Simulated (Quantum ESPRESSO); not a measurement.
# GaSb: electronic free energy of the static lattice less the lowest against volume, fitted and tested on a withheld row

The database entry behind the starting cell differs from later determinations by our own check (about 0.4 % long), so it need not match the best structure at ambient conditions.

System: GaSb, 1 Ga and 1 Sb in the cell, space group F-43m. From the study “GaSb (F-43m): modes at Γ and the response to a field”.

Method: DFT LDA, scalar-relativistic, plane waves, GBRV ultrasoft pseudopotentials (Quantum ESPRESSO 7.5). Settings shared by all rows: cutoff 50 Ry, 8×8×8 k-mesh, fixed occupations, SCF threshold 1.00e-12 Ry. Spin-orbit coupling is left out, which can matter for the heavy elements here.

Each row is one run; the cell is scaled evenly and the fractional positions agree within 0.0002.

Computed values, one withheld (times on 4 MPI ranks of Arm Neoverse V2, shared host):

| volume (Å³/atom) | electronic free energy of the static lattice less the lowest (meV/atom) | time |
| --- | --- | --- |
| 25.985 | 21.10 | 21 s |
| 26.814 | 5.35 | 27 s |
| 27.643 | 0.00 | 27 s |
| 28.473 | ? | 28 s |
| 29.302 | 14.27 | 28 s |

What electronic free energy of the static lattice less the lowest should the row at volume = 28.473 Å³/atom hold? Fit a suitable law to the other rows.

**Law.** Energy against volume follows the Birch–Murnaghan form, which is a polynomial in the Eulerian strain: second order (which fixes B′ at 4), a parabola in t = (V/27.643)^(−2/3) − 1. In symbols, E = c0 + c1 t + c2 t², with electronic free energy of the static lattice less the lowest in meV/atom.

**Fit.** Least squares on 4 rows gives c0 = -0.042101, c1 = 41.2 and c2 = 10940.5.

| volume (Å³/atom) | t | computed | fit | computed − fit |
| --- | --- | --- | --- | --- |
| 25.985 | 0.042097 | 21.10 | 21.081 | 0.019 |
| 26.814 | 0.020506 | 5.35 | 5.403 | -0.053 |
| 27.643 | 0 | 0.00 | -0.042 | 0.042 |
| 29.302 | -0.03811 | 14.27 | 14.278 | -0.008 |

The slope vanishes at t = -0.001883, so the minimum lies at V = 27.643 × (1 + t)^(−3/2) = 27.72 Å³/atom. There B = V d²E/dV² = (4/9)(1 + t)² (d²E/dt²) / V = 56 GPa.

**Prediction.** At volume = 28.473 Å³/atom, t = -0.019529, so the law predicts 3.326 meV/atom. The computed value is 3.46 meV/atom, 0.134 above the prediction. The row lies between fitted rows, so this is an interpolation.

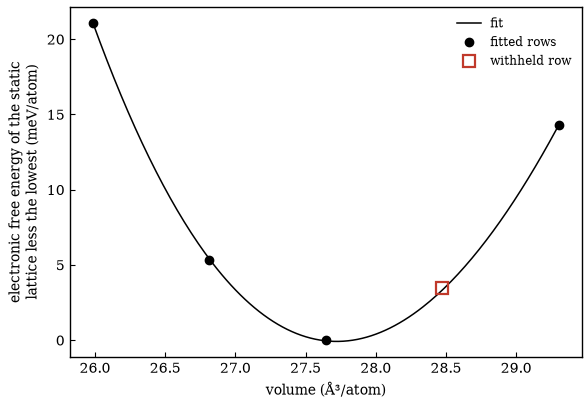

The rows, the fitted law and the withheld row.

[Hosts, paths, dates, database ids (printed as entryN), source tags and the programs' standing remarks are cut or masked in the printed files.]
